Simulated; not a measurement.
MgSi2H6: single-point calculation

The run: single-point calculation of MgSi2H6. Method and program: RKS PBE0-D4/def2-TZVPP.

The geometry comes from this level: PBE0-D4/def2-TZVP.

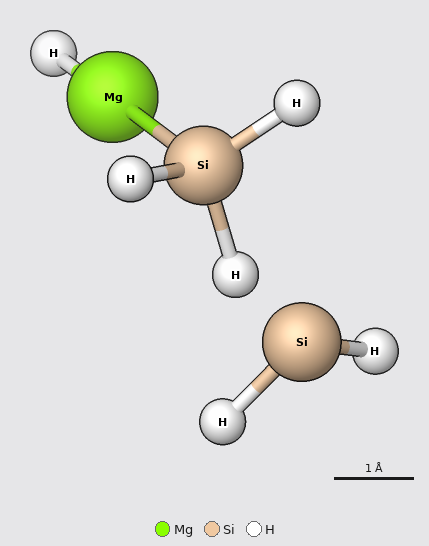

*The structure (ball-and-stick view, seen at a tilt). Sticks mark near contacts.*

**Input file**
```yaml
crystal:
  periodic: [false, false, false]
  atoms:
    - {symbol: Mg, position_ang: [-2.271182, 1.121354, -1.425897]}
    - {symbol: Si, position_ang: [0.140769, 0.845939, -0.476803]}
    - {symbol: Si, position_ang: [1.269919, -0.865490, 1.201689]}
    - {symbol: H, position_ang: [-3.850431, 1.286858, -2.036533]}
    - {symbol: H, position_ang: [1.161190, 0.523785, -1.508247]}
    - {symbol: H, position_ang: [0.593896, 1.987932, 0.359522]}
    - {symbol: H, position_ang: [-0.230214, -0.418686, 0.400172]}
    - {symbol: H, position_ang: [0.771669, -2.171749, 0.601560]}
    - {symbol: H, position_ang: [0.243176, -0.839120, 2.324196]}
basis:
  gaussian: {orbitals: def2-TZVPP}
hamiltonian: {xc: pbe0, dispersion: d4}
output: {orbitals: {seedname: orbitals}}
```

Run on 2 threads of Intel Xeon @ 3.00GHz, 11 GiB of memory available, shared host.

Run as:
```bash
dft run in.yaml --threads 2 --pin off --events-out ev --progress --plain --max-ram 4352MiB
```

**Output**
```
Functional definition: PBE0
  name "PBE0"
  cite "Adamo & Barone, J. Chem. Phys. 110, 6158 (1999) doi:10.1063/1.478522"
  cite "Perdew, Burke & Ernzerhof, Phys. Rev. Lett. 77, 3865 (1996) doi:10.1103/PhysRevLett.77.3865"
  parent pbe
  parameter a = 0.25
  parameter kappa = 0.804
  parameter beta = 0.06672455060314922
  exchange = (1 - a)*pbe_x(kappa = kappa, mu = beta*pi^2/3) + a*exact_x
  correlation = pbe_c(beta = beta)
1224 factors; their error is unknown
mean field evaluation 1: about -21283.8654 eV, gradient 1.9e1 eV
mean field evaluation 2: about -21284.6738 eV, gradient 1.5e1 eV
mean field evaluation 4: about -21285.5026 eV, gradient 5.9e-1 eV
mean field evaluation 8: about -21285.5567 eV, gradient 1.7e-1 eV
mean field evaluation 16: about -21285.5567 eV, gradient 1.2e-5 eV
mean field -21285.55672670 eV, -782.2297818376 hartree, gradient 1.2e-5 eV, S^2 0.000000; 0 other end points of the search recorded, 0 dependent functions left out
reference -21285.55677025 eV, -782.2297834382 hartree; 23, 23 occupied and 177, 177 virtual orbitals, 1224 factors
Total energy: -21285.72327049 eV, -782.2359022092 hartree
```

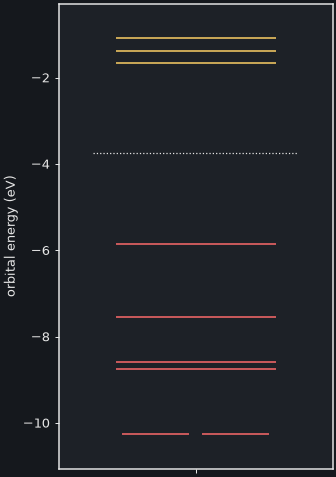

*Orbital energies near the frontier; the dotted line parts filled from empty levels, and levels within 0.02 eV of each other stand side by side.*

Highest filled −5.85 eV, lowest empty −1.66 eV, 4.19 eV apart.

**Key numbers**

| quantity | value |
| --- | --- |
| outcome | converged |
| total energy | −21285.7233 eV |
| mean-field energy | −21285.5568 eV |
| dispersion energy | −0.1665 eV |
| SCF solution under orbital rotations | stable |
| HOMO | −5.85 eV |
| LUMO | −1.66 eV |
| wall time | 2.8 s (CPU time 5.2 s) |
| peak memory | 0.43 GiB |
